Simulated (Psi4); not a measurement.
**C2H3F (SMILES C=CF) at B3LYP/6-31G(d) (Cartesian functions)**

What is the vertical ionisation energy of C2H3F at B3LYP/6-31G* (Cartesian functions)? 

Program for the calculation: Psi4 1.11.

2 further runs of the same task are left out: 2 set aside as unsound or not needed.

**What was measured.**

NIST CCCBDB quotes, for the gas: dipole moment 1.43 D.

How close the calculation comes is told below.

## (1) The molecule

The species is C2H3F (6 atoms), meant as a singlet with charge 0. SMILES: `C=CF`. The shape is that of a PBE0-D4/def2-TZVP optimisation.

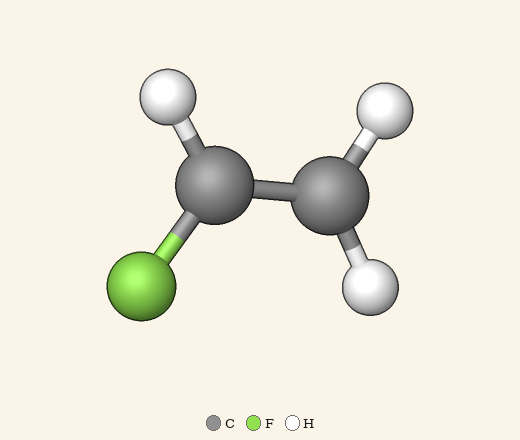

The structure, seen from a chosen angle (carbon grey, fluorine green, hydrogen white).

## (2) Energy and forces at B3LYP/6-31G(d) (Cartesian functions)

File input.inp:

```
memory 1600 mb

molecule mol {
  C
  C 1 r2
  F 2 r3 1 a3
  H 1 r4 2 a4 3 d4
  H 1 r5 4 a5 2 d5
  H 2 r6 1 a6 5 d6

  r2 = 1.316471
  r3 = 1.336209
  a3 = 122.33772
  r4 = 1.082293
  a4 = 121.56065
  d4 = 0.00027
  r5 = 1.080935
  a5 = 119.1985
  d5 = -179.996
  r6 = 1.084335
  a6 = 125.68503
  d6 = 0.00785
  symmetry c1
  no_reorient
  no_com
}

set {
  basis 6-31G*
  puream false
  e_convergence 1e-09
  d_convergence 1e-08
  scf_type pk
  dft_radial_points 99
  dft_spherical_points 590
}

E, wfn = gradient("b3lyp", return_wfn=True)
oeprop(wfn, "QUADRUPOLE", "MULLIKEN_CHARGES", "DIPOLE")
```

Command:

```bash
$ psi4 -i input.inp -o input.out -n 1
```

input.out:

```text
[...]
  Running in c1 symmetry.
[...]
  Nuclear repulsion =   67.793301165398759
[...]
  Multiplicity = 1
[...]
  Nalpha       = 12
  Nbeta        = 12
[...]
    Number of basis functions: 51
[...]
   @RKS iter   1:  -177.66068312071138   -2.79660e-01   1.09371e-02 ADIIS/DIIS
[...]
   @RKS iter  11:  -177.81941682671925   -1.70530e-13   1.19090e-09 DIIS
[...]
    Orbital Energies [Eh]
    ---------------------
    Doubly Occupied:
       1A    -24.701952     2A    -10.267227     3A    -10.183266
       4A     -1.217194     5A     -0.767775     6A     -0.604010
       7A     -0.524731     8A     -0.478929     9A     -0.451433
      10A     -0.407361    11A     -0.366314    12A     -0.260192
[...]
  @RKS Final Energy:  -177.81941682671925
   => Energetics <=
    Nuclear Repulsion Energy =             67.7933011653987592
    One-Electron Energy =                -377.7482565433111290
    Two-Electron Energy =                 150.2586135623238306
    DFT Exchange-Correlation Energy =     -18.1230750111307088
    Empirical Dispersion Energy =           0.0000000000000000
    VV10 Nonlocal Energy =                  0.0000000000000000
    Total Energy =                       -177.8194168267192481
[...]
  -Total Gradient:
     Atom            X                  Y                   Z
    ------   -----------------  -----------------  -----------------
       1        0.000000924920    -0.001480688699     0.008483950598
       2        0.000014355344    -0.004776481644    -0.004841452473
       3       -0.000003506721     0.008011994913    -0.006073599238
       4       -0.000003765783     0.001103944793     0.001263095387
       5       -0.000000694386    -0.001227503825     0.002001454251
       6       -0.000007301789    -0.001622418874    -0.000842465800
[...]
 Multipole Moments:
 ------------------------------------------------------------------------------------
     Multipole            Electronic (a.u.)      Nuclear  (a.u.)        Total (a.u.)
 ------------------------------------------------------------------------------------
 L = 1.  Multiply by 2.5417464519 to convert [e a0] to [Debye]
 Dipole X            :          0.0001556           -0.0002186           -0.0000630
 Dipole Y            :         -2.3175176            2.7445386            0.4270210
 Dipole Z            :          3.1599100           -3.3588691           -0.1989591
 Magnitude           :                                                    0.4710962
 L = 2.  Multiply by 1.3450342976 to convert [e a0^2] to [Debye ang]
 Quadrupole XX       :        -13.6892833            0.0000001          -13.6892832
 Quadrupole XY       :          0.0009305           -0.0011134           -0.0001830
[...]
  Mulliken Charges: (a.u.)
   Center  Symbol    Alpha    Beta     Spin     Total
       1     C     3.18998  3.18998  0.00000 -0.37996
       2     C     2.90317  2.90317  0.00000  0.19367
       3     F     4.63247  4.63247  0.00000 -0.26494
       4     H     0.42010  0.42010  0.00000  0.15980
       5     H     0.42315  0.42315  0.00000  0.15370
       6     H     0.43113  0.43113  0.00000  0.13774
   Total alpha = 12.00000, Total beta = 12.00000, Total charge = -0.00000
    Psi4 run time: 0:00:07.84
```

Run time: 9 s. Hardware: 1 thread of Intel Xeon Platinum 8375C at 2.90GHz (Ice Lake), shared host; peak memory 0.7 GiB.

## (3) The doublet cation at the same level

File input.json:

```json
{
  "schema_name": "qcschema_input",
  "schema_version": 1,
  "molecule": {
    "schema_name": "qcschema_molecule",
    "schema_version": 2,
    "symbols": ["C", "C", "F", "H", "H", "H"],
    "geometry": [-1.01327115, 0.14437508, -0.83677073, 0.9259658, -0.03080254, 0.71167086, 1.82585338, -2.25330943, 1.50327713, -1.9726851, -1.518017, -1.54315035, -1.66333693, 1.99196031, -1.41672768, 1.9768425, 1.54466213, 1.49420645],
    "molecular_charge": 1,
    "molecular_multiplicity": 2,
    "fix_symmetry": "c1",
    "fix_com": true,
    "fix_orientation": true
  },
  "driver": "gradient",
  "model": {
    "method": "b3lyp",
    "basis": "6-31G*"
  },
  "keywords": {
    "reference": "uks",
    "puream": false,
    "e_convergence": 1e-09,
    "d_convergence": 1e-08,
    "scf_type": "pk",
    "dft_radial_points": 99,
    "dft_spherical_points": 590,
    "maxiter": 100
  }
}
```

Command:

```bash
$ psi4 --qcschema input.json -n 1 --memory 1600MB
```

stdout (excerpt; [...] marks lines left out):

```text
[...]
  Running in c1 symmetry.
[...]
  Nuclear repulsion =   67.793297876399720
[...]
  Multiplicity = 2
[...]
  Nalpha       = 12
  Nbeta        = 11
[...]
    Number of basis functions: 51
[...]
   @UKS iter   1:  -177.39623104759394   -1.52079e-02   6.09822e-03 DIIS/ADIIS
[...]
   @UKS iter  12:  -177.44546976771764   -5.74119e-12   6.32280e-09 DIIS
[...]
   @S^2 Observed:                7.521155090E-01
[...]
  @UKS Final Energy:  -177.44546976771764
   => Energetics <=
    Nuclear Repulsion Energy =             67.7932978763997198
    One-Electron Energy =                -370.0283817198961742
    Two-Electron Energy =                 142.6212492433572265
    DFT Exchange-Correlation Energy =     -17.8316351675784155
    Empirical Dispersion Energy =           0.0000000000000000
    VV10 Nonlocal Energy =                  0.0000000000000000
    Total Energy =                       -177.4454697677176398
[...]
 Multipole Moments:
 ------------------------------------------------------------------------------------
     Multipole            Electronic (a.u.)      Nuclear  (a.u.)        Total (a.u.)
 ------------------------------------------------------------------------------------
 L = 1.  Multiply by 2.5417464519 to convert [e a0] to [Debye]
 Dipole X            :        -14.3331025           14.2496688           -0.0834337
 Dipole Y            :         17.8648463          -17.5797442            0.2851021
 Dipole Z            :        -11.4151260           11.3132234           -0.1019026
 Magnitude           :                                                    0.3140518
[...]
  -Total Gradient:
     Atom            X                  Y                   Z
    ------   -----------------  -----------------  -----------------
       1        0.070734800060     0.002365071352     0.056183227902
       2       -0.096597423228     0.038783993810    -0.078176751614
       3        0.022336701181    -0.037767284079     0.019061834944
       4        0.003394063198     0.004196283362     0.002558692650
       5        0.002561883535    -0.004870211036     0.002205771569
       6       -0.002436625290    -0.002698136285    -0.001838372439
[...]
```

The result, in JSON:

```text
{
 "driver": "gradient",
 "model": {
  "method": "b3lyp",
  "basis": "6-31G*"
 },
 "success": true,
 "return_result": [0.07073480006039085, 0.0023650713517127733, 0.05618322790231497, -0.09659742322802738, 0.03878399380951138, -0.07817675161396768, 0.022336701181204746, -0.037767284079125274, 0.019061834943696607, 0.0033940631975491464, 0.004196283361794784, 0.00255869265044463, 0.002561883534898904, -0.004870211035988475, 0.0022057715690548055, -0.002436625289992944, -0.002698136285153252, -0.0018383724389505474],
 "properties": {
  "calcinfo_nbasis": 51,
  "calcinfo_nmo": 51,
  "calcinfo_nalpha": 12,
  "calcinfo_nbeta": 11,
  "calcinfo_natom": 6,
  "nuclear_repulsion_energy": 67.79329787639972,
  "return_energy": -177.44546976771764,
  "return_gradient": [0.07073480006039085, 0.0023650713517127733, 0.05618322790231497, -0.09659742322802738, 0.03878399380951138, -0.07817675161396768, 0.022336701181204746, -0.037767284079125274, 0.019061834943696607, 0.0033940631975491464, 0.004196283361794784, 0.00255869265044463, 0.002561883534898904, -0.004870211035988475, 0.0022057715690548055, -0.002436625289992944, -0.002698136285153252, -0.0018383724389505474],
  "scf_one_electron_energy": -370.0283817198962,
  "scf_two_electron_energy": 142.62124924335723,
  "scf_xc_energy": -17.831635167578415,
  "scf_dipole_moment": [-0.08343370764748848, 0.2851021176805304, -0.10190258600459501],
  "scf_total_energy": -177.44546976771764,
  "scf_total_gradient": [0.07073480006039085, 0.0023650713517127733, 0.05618322790231497, -0.09659742322802738, 0.03878399380951138, -0.07817675161396768, 0.022336701181204746, -0.037767284079125274, 0.019061834943696607, 0.0033940631975491464, 0.004196283361794784, 0.00255869265044463, 0.002561883534898904, -0.004870211035988475, 0.0022057715690548055, -0.002436625289992944, -0.002698136285153252, -0.0018383724389505474],
  "scf_iterations": 12
 }
}
```

Run time: 15 s. Hardware: 1 thread of Intel Xeon Platinum 8375C at 2.90GHz (Ice Lake), shared host; peak memory 0.7 GiB.

## (4) Summary of results

Level: B3LYP/6-31G* (Cartesian functions).

```
                                          quantity          value
                       singlet C2H3F: total energy  -177.81942 Eh
                      singlet C2H3F: dipole moment         1.20 D
                        singlet C2H3F: HOMO energy       -7.08 eV
                        singlet C2H3F: LUMO energy        0.68 eV
                      singlet C2H3F: HOMO–LUMO gap        7.76 eV
           singlet C2H3F: largest force on an atom     0.517 eV/Å
                      doublet cation: total energy  -177.44547 Eh
doublet cation: HOMO energy (highest over α and β)      -16.76 eV
 doublet cation: LUMO energy (lowest over α and β)      -13.26 eV
                              doublet cation: ⟨S²⟩          0.752
          doublet cation: largest force on an atom     6.694 eV/Å
vertical ionisation energy (to the doublet cation)      10.176 eV
```

**Reading.** The vertical ionisation energy comes to 10.18 eV (235 kcal/mol). The largest force (singlet C2H3F) is 0.52 eV/Å: the shape isn't a stationary point for this species at this level. −ε(HOMO) before ionisation, 7.08 eV, is 3.10 eV below this ionisation energy. Mulliken charges (singlet C2H3F) run from -0.38 on C1 to +0.19 on C2; they depend strongly on the basis. At B3LYP/6-31G*: Experiment gives 1.43 D for the dipole moment (NIST CCCBDB), so the computed value is 0.23 D (16 %) too low.
